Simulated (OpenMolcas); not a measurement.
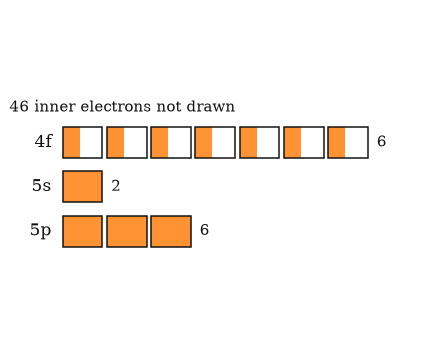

The outer shells of the leading configuration of the lowest level: a box for each of the 2l + 1 orbitals, shaded by the share of the shell that is filled, with the electron count at the right.

# Run report: Sm²⁺, multiconfigurational calculation (part 1 of 2)

System: Sm²⁺, among 8 point charges of −1 e at 2.59 Å, square antiprism (D4d), axial distortion 1.18, whose field is part of the energies.
Method: state-averaged CASSCF, active space 6 electrons in the shell 4f, basis ANO-RCC-VDZP, DKH2 scalar Hamiltonian, spin-orbit coupling by RASSI with atomic mean-field integrals (OpenMolcas).

## The input
```
&GATEWAY
Coord
1

Sm 0.0 0.0 0.0
Basis=ANO-RCC-VDZP
Group=NoSym
NoMove
AngMom=0.0 0.0 0.0
AMFI
XField
8 Angstrom 0
2.212521 0.916456 0.986387 -1.000000
-0.916456 2.212521 0.986387 -1.000000
-2.212521 -0.916456 0.986387 -1.000000
0.916456 -2.212521 0.986387 -1.000000
2.212521 -0.916456 -0.986387 -1.000000
0.916456 2.212521 -0.986387 -1.000000
-2.212521 0.916456 -0.986387 -1.000000
-0.916456 -2.212521 -0.986387 -1.000000
&SEWARD
&RASSCF
FileOrb=start.orb
Symmetry=1
Spin=7
nActEl=6 0 0
Inactive=27
Ras2=7
CIRoot=7 7 1
SDav=7
CIMx=300
Iter=120 100
PrWF=0.3
OrbListing=Nothing
MaxOrb=0
>>> COPY $Project.JobIph JOB001
&RASSCF
FileOrb=start.orb
Symmetry=1
Spin=5
nActEl=6 0 0
Inactive=27
Ras2=7
CIRoot=140 140 1
SDav=140
CIMx=300
Iter=120 100
PrWF=0.3
OrbListing=Nothing
MaxOrb=0
CIOnly
>>> COPY $Project.JobIph JOB002
&RASSCF
FileOrb=start.orb
Symmetry=1
Spin=3
nActEl=6 0 0
Inactive=27
Ras2=7
CIRoot=162 162 1
SDav=588
CIMx=300
Iter=120 100
PrWF=0.3
OrbListing=Nothing
MaxOrb=0
CIOnly
>>> COPY $Project.JobIph JOB003
&RASSCF
FileOrb=start.orb
Symmetry=1
Spin=1
nActEl=6 0 0
Inactive=27
Ras2=7
CIRoot=162 162 1
SDav=490
CIMx=300
Iter=120 100
PrWF=0.3
OrbListing=Nothing
MaxOrb=0
CIOnly
>>> COPY $Project.JobIph JOB004
&RASSI
NrOfJobIphs=3 7 86 76
1 2 3 4 5 6 7
1 2 3 4 5 6 7 8 9 10 11 12 13 14 15 16 17 18 19 20 21 22 23 24 25 26 27
28 29 30 31 32 33 34 35 36 37 38 39 40 41 42 43 44 45 46 47 48 49 50 51
52 53 54 55 56 57 58 59 60 61 62 63 64 65 66 67 68 69 70 71 72 73 74 75
76 77 78 79 80 81 82 83 84 85 86
1 2 3 4 5 6 7 8 9 10 11 12 13 14 15 16 17 18 19 20 21 22 23 24 25 26 27
28 29 30 31 32 33 34 35 36 37 38 39 40 41 42 43 44 45 46 47 48 49 50 51
52 53 54 55 56 57 58 59 60 61 62 63 64 65 66 67 68 69 70 71 72 73 74 75
76
IphNames
JOB001
JOB002
JOB003
EJob
SpinOrbit
DIPRint=1.0
SOCoupling=1000.0
Subsets=2
Property=9
'ANGMOM' 1 'ANGMOM' 2 'ANGMOM' 3 'MLTPL  1' 1 'MLTPL  1' 2 'MLTPL  1' 3
'AMFI' 1 'AMFI' 2 'AMFI' 3
SOProperty=3
'ANGMOM' 1 'ANGMOM' 2 'ANGMOM' 3
```

The file start.orb holds starting orbitals from an earlier step. A driver script formed the levels outside the program, from RASSI's spin-orbit matrix and the active-space energies, averaged over the components of each term or state.

Hardware: 1 CPU thread, shared host.

Launched with:
```bash
OMP_NUM_THREADS=1 MOLCAS_MEM=2252 MOLCAS_PROJECT=a pymolcas a.inp > a.log  # once for each step of the input, in one work folder
```

## Output (extracts)
```
--- SEWARD ---
Basis set label: SM.ANO-RCC...7S6P4D2F1G.

      Electronic valence basis set:
      ------------------
      Associated Effective Charge  62.000000 au
      Associated Actual Charge     62.000000 au
      Nuclear Model: Point charge

      Shell  nPrim  nBasis  Cartesian Spherical Contaminant
         s      25       7        X
         p      22       6        X
         d      15       4                 X
         f      11       2                 X
         g       4       1                 X
                  Relativistic Douglas-Kroll-Hess integrals:
                    - DKH order of Hamiltonian: 2
                    - DKH order of Properties : 0
                  Atomic mean-field integrals
--- RASSCF ---
Wave function specifications:
      -----------------------------

      Number of closed shell electrons          54
      Number of electrons in active shells       6
      Max number of holes in RAS1 space          0
      Max nr of electrons in RAS3 space          0
      Number of inactive orbitals               27
      Number of active orbitals                  7
      Number of secondary orbitals              34
      Spin quantum number                      3.0
      State symmetry                             1
Orbital specifications:
      -----------------------

      Symmetry species                           1
                                                 a
      Frozen orbitals                            0
      Inactive orbitals                         27
      Active orbitals                            7
      RAS1 orbitals                              0
      RAS2 orbitals                              7
      RAS3 orbitals                              0
      Secondary orbitals                        34
      Deleted orbitals                           0
      Number of basis functions                 68
      Number of CSFs                             7
      Number of root(s) required                 7
      Iter CI   SX   CI       RASSCF       Energy    max ROT     max BLB   max BLB  Level Ln srch  Step   QN
          iter iter root      energy       change     param      element    value   shift minimum  type update
 Nr of preliminary CI iterations:   1
      Total energies have been shifted. Add               -10000.00 au
        1   1    9    0  -421.14176442    0.00E+00  -2.56E-02   27  42 1  7.39E-02*  0.74   0.00    SX    NO
        2   1    8    0  -421.14982968   -8.07E-03* -1.22E-02   18  42 1  3.50E-02*  0.64   0.00    SX    NO
        3   1    9    0  -421.15163393   -1.80E-03* -7.32E-03   27  42 1  1.84E-02*  0.70   0.00    SX    NO
        4   1    8    0  -421.15217551   -5.42E-04*  3.75E-03   18  42 1  1.06E-02*  0.67   0.00    SX    NO
        5   1    8    0  -421.15233779   -1.62E-04* -1.40E-03   18  42 1 -5.75E-03*  0.68   0.67    QN   YES
        6   1    7    0  -421.15240968   -7.19E-05* -1.41E-03   25  37 1  1.06E-03*  0.68   1.12    QN   YES
        7   1    7    0  -421.15241625   -6.57E-06* -1.30E-03   25  37 1  5.24E-04*  0.68   1.92    LS   YES
        8   1    7    0  -421.15241822   -1.97E-06*  5.81E-04   27  42 1 -6.95E-04*  0.68   1.00    QN   YES
        9   1    7    0  -421.15241991   -1.69E-06*  4.72E-04   27  42 1 -2.53E-04*  0.68   1.81    LS   YES
       10   1    7    0  -421.15242034   -4.27E-07*  3.21E-04   25  37 1 -4.19E-04*  0.68   1.00    QN   YES
       11   1    6    0  -421.15242077   -4.30E-07*  4.42E-04   25  37 1 -2.23E-04*  0.68   2.38    LS   YES
       12   1    6    0  -421.15242099   -2.18E-07*  1.16E-04   24  45 1 -8.62E-05   0.68   1.00    QN   YES
       13   1    6    0  -421.15242100   -1.71E-08* -1.26E-04   24  45 1 -3.37E-05   0.68   1.98    QN   YES
       14   1    5    0  -421.15242101   -6.19E-09   8.47E-06   27  56 1  8.17E-06   0.68   1.04    QN   YES
      Convergence after 14 iterations
       15   1    5    0  -421.15242101   -1.29E-10   8.47E-06   24  45 1  4.28E-06   0.68   1.04    QN   YES
      Natural orbitals and occupation numbers for root  1
      sym 1:   1.000000   1.000000   1.000000   1.000000  -0.000000   1.000000   1.000000
      Natural orbitals and occupation numbers for root  2
      sym 1:   0.000000   1.000000   1.000000   1.000000   1.000000   1.000000   1.000000
      Natural orbitals and occupation numbers for root  3
      sym 1:   1.000000   1.000000   1.000000   1.000000   1.000000   0.000000   1.000000
::    RASSCF root number  1 Total energy: -10421.15708747
::    RASSCF root number  2 Total energy: -10421.15708747
::    RASSCF root number  3 Total energy: -10421.15257457
::    RASSCF root number  4 Total energy: -10421.15257456
::    RASSCF root number  5 Total energy: -10421.14949311
::    RASSCF root number  6 Total energy: -10421.14949311
::    RASSCF root number  7 Total energy: -10421.14863678
--- RASSCF ---
Wave function specifications:
      -----------------------------

      Number of closed shell electrons          54
      Number of electrons in active shells       6
      Max number of holes in RAS1 space          0
      Max nr of electrons in RAS3 space          0
      Number of inactive orbitals               27
      Number of active orbitals                  7
      Number of secondary orbitals              34
      Spin quantum number                      2.0
      State symmetry                             1
Orbital specifications:
      -----------------------

      Symmetry species                           1
                                                 a
      Frozen orbitals                            0
      Inactive orbitals                         27
      Active orbitals                            7
      RAS1 orbitals                              0
      RAS2 orbitals                              7
      RAS3 orbitals                              0
      Secondary orbitals                        34
      Deleted orbitals                           0
      Number of basis functions                 68
      Number of CSFs                           140
      Number of root(s) required               140
      Iter CI   SX   CI       RASSCF       Energy    max ROT     max BLB   max BLB  Level Ln srch  Step   QN
          iter iter root      energy       change     param      element    value   shift minimum  type update
 Nr of preliminary CI iterations:   1
        1   1    0    0-10420.95225274    0.00E+00   0.00E+00   31  56 1 -1.79E-02*  0.00   0.00    SX    NO
      Natural orbitals and occupation numbers for root  1
      sym 1:   0.765627   0.907060   0.907003   0.922754   0.765627   0.824926   0.907003
      Natural orbitals and occupation numbers for root  2
      sym 1:   0.765627   0.824926   0.907003   0.922754   0.765627   0.907060   0.907003
      Natural orbitals and occupation numbers for root  3
      sym 1:   0.919853   0.864501   0.927829   0.753269   0.816369   0.911798   0.806381
::    RASSCF root number  1 Total energy: -10421.05457347
::    RASSCF root number  2 Total energy: -10421.05457347
::    RASSCF root number  3 Total energy: -10421.05353877
::    RASSCF root number  4 Total energy: -10421.05353877
::    RASSCF root number  5 Total energy: -10421.05323163
::    RASSCF root number  6 Total energy: -10421.04010455
::    RASSCF root number  7 Total energy: -10421.04008738
::    RASSCF root number  8 Total energy: -10421.04008738
::    RASSCF root number  9 Total energy: -10421.04003216
::    RASSCF root number 10 Total energy: -10421.04003216
::    RASSCF root number 11 Total energy: -10421.03992883
::    RASSCF root number 12 Total energy: -10421.03992883
::    RASSCF root number 13 Total energy: -10421.03976680
::    RASSCF root number 14 Total energy: -10421.03976097
::    RASSCF root number 15 Total energy: -10421.03952365
::    RASSCF root number 16 Total energy: -10421.03952365
::    RASSCF root number 17 Total energy: -10421.03921833
::    RASSCF root number 18 Total energy: -10421.03921833
::    RASSCF root number 19 Total energy: -10421.03887688
::    RASSCF root number 20 Total energy: -10421.03887688
::    RASSCF root number 21 Total energy: -10421.03859218
::    RASSCF root number 22 Total energy: -10421.03859218
::    RASSCF root number 23 Total energy: -10421.03660641
::    RASSCF root number 24 Total energy: -10421.03659864
::    RASSCF root number 25 Total energy: -10421.03505716
::    RASSCF root number 26 Total energy: -10421.03505716
::    RASSCF root number 27 Total energy: -10421.03381506
::    RASSCF root number 28 Total energy: -10421.03381506
::    RASSCF root number 29 Total energy: -10421.03290522
::    RASSCF root number 30 Total energy: -10421.03290522
--- RASSCF ---
Wave function specifications:
      -----------------------------

      Number of closed shell electrons          54
      Number of electrons in active shells       6
      Max number of holes in RAS1 space          0
      Max nr of electrons in RAS3 space          0
      Number of inactive orbitals               27
      Number of active orbitals                  7
      Number of secondary orbitals              34
      Spin quantum number                      1.0
      State symmetry                             1
Orbital specifications:
      -----------------------

      Symmetry species                           1
                                                 a
      Frozen orbitals                            0
      Inactive orbitals                         27
      Active orbitals                            7
      RAS1 orbitals                              0
      RAS2 orbitals                              7
      RAS3 orbitals                              0
      Secondary orbitals                        34
      Deleted orbitals                           0
      Number of basis functions                 68
      Number of CSFs                           588
      Number of root(s) required               162
      Iter CI   SX   CI       RASSCF       Energy    max ROT     max BLB   max BLB  Level Ln srch  Step   QN
          iter iter root      energy       change     param      element    value   shift minimum  type update
 Nr of preliminary CI iterations:   1
        1   1    0    0-10420.94624356    0.00E+00   0.00E+00   31  56 1 -2.11E-02*  0.00   0.00    SX    NO
      Natural orbitals and occupation numbers for root  1
      sym 1:   0.831694   0.844520   0.895343   0.856886   0.831694   0.844520   0.895343
      Natural orbitals and occupation numbers for root  2
      sym 1:   0.818559   0.890636   0.873358   0.883204   0.858128   0.858131   0.817984
      Natural orbitals and occupation numbers for root  3
      sym 1:   0.817984   0.858128   0.890636   0.883204   0.818559   0.858131   0.873358
::    RASSCF root number  1 Total energy: -10420.97066521
::    RASSCF root number  2 Total energy: -10420.97057235
::    RASSCF root number  3 Total energy: -10420.97057235
::    RASSCF root number  4 Total energy: -10420.96732226
::    RASSCF root number  5 Total energy: -10420.96727540
::    RASSCF root number  6 Total energy: -10420.96727540
::    RASSCF root number  7 Total energy: -10420.96713728
::    RASSCF root number  8 Total energy: -10420.96713728
::    RASSCF root number  9 Total energy: -10420.96691425
::    RASSCF root number 10 Total energy: -10420.96691425
::    RASSCF root number 11 Total energy: -10420.96661482
::    RASSCF root number 12 Total energy: -10420.96661244
::    RASSCF root number 13 Total energy: -10420.96624001
::    RASSCF root number 14 Total energy: -10420.96624001
::    RASSCF root number 15 Total energy: -10420.96579155
::    RASSCF root number 16 Total energy: -10420.96579155
::    RASSCF root number 17 Total energy: -10420.96525697
::    RASSCF root number 18 Total energy: -10420.96525697
::    RASSCF root number 19 Total energy: -10420.96461231
::    RASSCF root number 20 Total energy: -10420.96461231
::    RASSCF root number 21 Total energy: -10420.96381453
::    RASSCF root number 22 Total energy: -10420.96381453
::    RASSCF root number 23 Total energy: -10420.96278732
::    RASSCF root number 24 Total energy: -10420.96278732
::    RASSCF root number 25 Total energy: -10420.96185602
::    RASSCF root number 26 Total energy: -10420.96182865
::    RASSCF root number 27 Total energy: -10420.96182865
::    RASSCF root number 28 Total energy: -10420.96175198
::    RASSCF root number 29 Total energy: -10420.96175198
::    RASSCF root number 30 Total energy: -10420.96164057
--- RASSCF ---
Wave function specifications:
      -----------------------------

      Number of closed shell electrons          54
      Number of electrons in active shells       6
      Max number of holes in RAS1 space          0
      Max nr of electrons in RAS3 space          0
      Number of inactive orbitals               27
      Number of active orbitals                  7
      Number of secondary orbitals              34
      Spin quantum number                      0.0
      State symmetry                             1
Orbital specifications:
      -----------------------

      Symmetry species                           1
                                                 a
      Frozen orbitals                            0
      Inactive orbitals                         27
      Active orbitals                            7
      RAS1 orbitals                              0
      RAS2 orbitals                              7
      RAS3 orbitals                              0
      Secondary orbitals                        34
      Deleted orbitals                           0
      Number of basis functions                 68
      Number of CSFs                           490
      Number of root(s) required               162
      Iter CI   SX   CI       RASSCF       Energy    max ROT     max BLB   max BLB  Level Ln srch  Step   QN
          iter iter root      energy       change     param      element    value   shift minimum  type update
 Nr of preliminary CI iterations:   1
        1   1    0    0-10420.89901406    0.00E+00   0.00E+00   31  56 1 -2.48E-02*  0.00   0.00    SX    NO
      Natural orbitals and occupation numbers for root  1
      sym 1:   0.838428   0.853924   0.875746   0.863803   0.838428   0.853924   0.875746
      Natural orbitals and occupation numbers for root  2
      sym 1:   0.614873   1.047537   0.815087   1.045007   0.614873   1.047537   0.815087
      Natural orbitals and occupation numbers for root  3
      sym 1:   0.559784   0.988981   0.996170   1.076355   0.833187   1.033900   0.511623
::    RASSCF root number  1 Total energy: -10420.93273790
::    RASSCF root number  2 Total energy: -10420.93093399
::    RASSCF root number  3 Total energy: -10420.93089430
::    RASSCF root number  4 Total energy: -10420.93089430
::    RASSCF root number  5 Total energy: -10420.93077495
::    RASSCF root number  6 Total energy: -10420.93077495
::    RASSCF root number  7 Total energy: -10420.93057440
::    RASSCF root number  8 Total energy: -10420.93057440
::    RASSCF root number  9 Total energy: -10420.93029050
::    RASSCF root number 10 Total energy: -10420.93028637
::    RASSCF root number 11 Total energy: -10420.92990933
::    RASSCF root number 12 Total energy: -10420.92990933
::    RASSCF root number 13 Total energy: -10420.92942696
::    RASSCF root number 14 Total energy: -10420.92942696
::    RASSCF root number 15 Total energy: -10420.92883181
::    RASSCF root number 16 Total energy: -10420.92883181
::    RASSCF root number 17 Total energy: -10420.92811908
::    RASSCF root number 18 Total energy: -10420.92811908
::    RASSCF root number 19 Total energy: -10420.92729215
::    RASSCF root number 20 Total energy: -10420.92729215
::    RASSCF root number 21 Total energy: -10420.92636664
::    RASSCF root number 22 Total energy: -10420.92636664
::    RASSCF root number 23 Total energy: -10420.92538602
::    RASSCF root number 24 Total energy: -10420.92538602
::    RASSCF root number 25 Total energy: -10420.92446197
::    RASSCF root number 26 Total energy: -10420.92446197
::    RASSCF root number 27 Total energy: -10420.92414678
::    RASSCF root number 28 Total energy: -10420.92411726
::    RASSCF root number 29 Total energy: -10420.92411726
::    RASSCF root number 30 Total energy: -10420.92403191
```

(Continued in part 2.) Outcome of the run: converged.

Timing: the OpenMolcas run behind this took 98 s (wall time) on one thread (processor not recorded).
